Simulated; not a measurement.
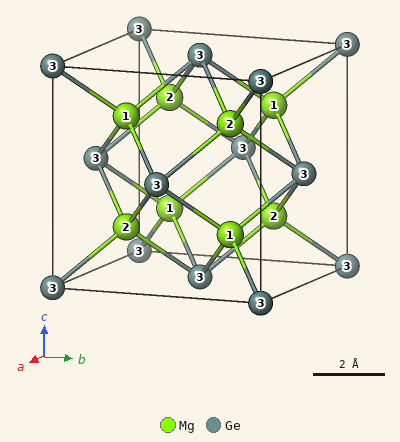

Figure 1. The structure (ball-and-stick view of the cell 4 times as large as that of the calculation, set on its symmetry axes, seen slightly off an axis; atoms are numbered from 1 in the order of the input). An atom can appear more than once, as a periodic image.

## Run report: Mg2Ge, single-point calculation

- system: Mg2Ge (Fm-3m, 3 atoms in the cell)
- method: DFT, r2SCAN, plane waves, PAW, no spin polarisation

The structure derives from an entry of the Crystallography Open Database. Figures and captions count atoms from 1; the log counts them from 0 in places.

Input file
```yaml
crystal:
  lattice:
    - [0.0, 3.189000319, 3.189000319]
    - [3.189000319, 0.0, 3.189000319]
    - [3.189000319, 3.189000319, 0.0]
  atoms:
    - { symbol: Mg, position: [0.25, 0.25, 0.25] }
    - { symbol: Mg, position: [0.75, 0.75, 0.75] }
    - { symbol: Ge, position: [0.0, 0.0, 0.0] }
basis:
  ecutwfc: 500
  ecutrho_ratio: 4
  xc_grid: 4
  precision: f64
kpoints:
  mp_grid: { grid: [10, 10, 10] }
hamiltonian:
  xc: r2scan
scf:
  occupations: { method: gaussian, width: 0.05 }
  eigensolver: { kind: davidson }
output:
  forces: true
  stress: true
```

Run as:
```bash
dft run input.yaml --threads 4 --pin off --max-ram 9216MiB --backend cpu --events-out ev --progress --plain --runs-dir out
```

Output
```
Engine: dft, aarch64-unknown-linux-gnu
Pseudopotentials: kind: paw
Pseudopotential: Mg, paw, valence charge 10, recommended cutoff 500 eV (meta_gga), Mg.paw
Pseudopotential: Ge, paw, valence charge 14, recommended cutoff 500 eV (meta_gga), Ge.paw
Functional definition: r2SCAN
  parameter k0 = 0.174
  parameter k1 = 0.065
  parameter a1 = 4.9479
  exchange = r2scan_x(k0 = k0, k1 = k1, a1 = a1)
  correlation = r2scan_c
Crystal: 3 atoms, lattice volume = 64.863 Å³
Basis set: ecut = 500 eV, 1639 PW (Γ), exchange–correlation on 144×144×144 points (64 copies of the dense FFT grid, shifted against one another)
Bands: 21, of which v1, the nominal top of the filled ones, is band 17 counted from 1 (16 counted from 0)
Symmetry: 48 space group operations
Space group: Fm-3m (ITA 225), of the structure as read, at distance tolerance 4.0e-5 Å
k-points: 47 of 1000
Non-local potential: Mg, projectors of the file, l = 0: 3, l = 1: 2, l = 2: 1
Non-local potential: Ge, projectors of the file, l = 0: 2, l = 1: 2, l = 2: 3, l = 3: 1
PAW form: soft (Blöchl's): semilocal exchange-correlation on the pseudo side does not see the compensation charge
PAW frozen core: Mg, regenerated for the run's functional (the file was generated under x = pbe(κ = 0.804, μ = 0.2195149727645171), c = pbe(β = 0.06672455060314922))
PAW frozen core: Ge, regenerated for the run's functional (the file was generated under x = pbe(κ = 0.804, μ = 0.2195149727645171), c = pbe(β = 0.06672455060314922))
PAW one-centre angular grid: Mg, 302 points (default); XC on 224 Gauss nodes
PAW one-centre angular grid: Ge, 590 points (default); XC on 160 Gauss nodes
Initial density: superposition of atomic densities (neutral atoms: chi_scale 0, normalization atom), corrected by the library's trained network
Initial wavefunctions: pseudopotential atomic-orbital guess
Functional: x = r2scan, c = r2scan; τ floored in thin density (d = 2e-4 eV/Å³)
SCF iter   1: F=—  HF=-8156.752118 eV  |F-HF|=—  |Δ(HF+E_count)|=         —  Δρ=6.62e-3  dr2=1.16e-2  dr2_τ=4.13e-3  ethr=1.77e-3  ⟨swp⟩=10.1  Hψ=4579  notcnv=0
preconditioner: auto → none  [insulator: Δε(μ)=0.362 eV  Ē_g=7.975 eV  σ=0.050 eV  W_gap=1.00  n_scr=14 (ndim 8)  ℏωp=13.0 eV  f_vac=0.039  D(μ)=0.00/eV (n_scr^D=0)  ε∞_Penn≈3.7]
SCF iter   2: F=—  HF=-8156.774169 eV  |F-HF|=—  |Δ(HF+E_count)|=   2.21e-2  Δρ=1.87e-3  dr2=1.21e-3  dr2_τ=5.54e-5  ethr=3.42e-5  ⟨swp⟩=4.1  Hψ=3004  notcnv=0  defer=2
SCF iter   3: F=—  HF=-8156.774441 eV  |F-HF|=—  |Δ(HF+E_count)|=   2.72e-4  Δρ=5.03e-4  dr2=1.52e-4  dr2_τ=4.01e-6  ethr=3.57e-6  ⟨swp⟩=3.0  Hψ=2267  notcnv=0
automatic band count: iteration 3 solves 20 bands in place of 21: the levels show a gap, and the empty bands left out lie too high to hold charge; the band table lists the bands solved (type scf.n_extra_bands for more)
iter 4 solved again at ethr=2.84e-8 eV; its pass at ethr=4.47e-7 eV (dr2=9.65e-6 eV) is discarded
SCF iter   4: F=—  HF=-8156.774501 eV  |F-HF|=—  |Δ(HF+E_count)|=   5.99e-5  Δρ=1.07e-4  dr2=9.84e-6  dr2_τ=1.35e-7  ethr=2.84e-8  ⟨swp⟩=3.0  Hψ=3997  notcnv=0
SCF iter   5: F=—  HF=-8156.774502 eV  |F-HF|=—  |Δ(HF+E_count)|=   5.69e-7  Δρ=3.52e-5  dr2=4.95e-7  dr2_τ=4.46e-9  ethr=2.84e-8  ⟨swp⟩=3.0  Hψ=2164  notcnv=0
SCF iter   6: F=-8156.774502 eV  HF=-8156.774502 eV  |F-HF|=1.84e-8  |Δ(HF+E_count)|=   3.37e-7  Δρ=6.90e-6  dr2=1.23e-8  dr2_τ=6.66e-10  ethr=1.46e-9  ⟨swp⟩=3.7  Hψ=2546  notcnv=0
SCF 1 converged in 6 iterations: F = -8156.774502 eV  dr2 = 1.23e-8
  Residual-converged pass: ⟨swp⟩=3.1  Hψ=1957  notcnv=0  max |occ|·‖R‖ = 6.6e-6 eV (tolerance 6.7e-6 eV)  dr2=1.26e-8  dr2_τ=7.26e-10  dr2_onsite=1.88e-8  max |Δocc| = 2.9e-14
  greatest PAW one-centre occupation: 1.000 electrons in one spin orbital (limit 2), on the Mg atom at site 1 (counted from 0), in its partial waves of l = 0
SCF converged after 6 iterations
Free energy (F): -8156.774502 eV
Harris-Foulkes:  -8156.774502 eV  (|F-HF|=1.84e-8)
Internal energy: -8156.774502 eV  (E = F + TS)
E sigma→0 (E₀):  -8156.774502 eV
Fermi energy:    7.017714 eV
--- Per-component energies (eV) ---
  E_band       = -887.674564
  E_kinetic    = 262.365647
  E_local      = -5742.086437  (includes V_loc(G=0)·N_el)
  E_nonlocal   = 611.215680
  E_hartree    = 2265.966100
  E_xc         = -123.782393
  E_vxc        = -147.077371  (∫ρ·V_xc dr)
  E_paw        = -2626.784662  (= ΣΔE_a)
  E_vpaw       = -412.932743  (= ΣTr[D̂ρ^β])
  E_aug_tail   = 0.000017  (compensation charges beyond the density's cutoff)
  E_vtau       = 8.909870  (kinetic-family band-sum trace: ∫τ·v_τ [+ j·A + Jᵃ·Aᵃ] dr)
  E_ewald      = -2802.530271
  E_core_change = -1.138182  (= ΣΔE_core)
  E_smearing   = -0.000000  (= −TS)
  E_closure    = -0.000000  (closes the sum)
  Σ components = -8156.774502   (vs F -8156.774502, Δ=0.00e0)
--- Forces (eV/Å), atoms counted from 1 ---
  atom   1  Mg    -0.00000000    -0.00000000     0.00000000
  atom   2  Mg    -0.00000000     0.00000000     0.00000000
  atom   3  Ge    -0.00000000     0.00000000     0.00000000
  max |Σ_I F_I| component: 9.25e-17 eV/Å
--- Stress (GPa, compression-positive) ---
       -0.285178       0.000000       0.000000
       -0.000000      -0.285178       0.000000
       -0.000000      -0.000000      -0.285178
  P = ⅓ Tr σ = -0.2852 GPa (-2.852 kbar)
```

Key numbers

```json
{"quantity": "outcome", "value": "converged"}
{"quantity": "space group (tolerance 0.01 Å)", "value": "Fm-3m (225)"}
{"quantity": "electrons treated", "value": "34"}
{"quantity": "free energy", "value": "−8156.7745 eV"}
{"quantity": "Fermi energy", "value": "7.018 eV"}
{"quantity": "pressure", "value": "−0.29 GPa"}
{"quantity": "largest force (length of the vector)", "value": "under 0.001 eV/Å"}
{"quantity": "hardware", "value": "4 threads of Arm Neoverse V1, 24 GiB of memory available, shared host"}
{"quantity": "wall time", "value": "3.2 s (CPU time 12 s)"}
{"quantity": "peak memory", "value": "0.58 GiB"}
```

Notes

Settings chosen away from the usual ones: basis.xc_grid = 4, scf.eigensolver.kind = "davidson", basis.precision = "f64".
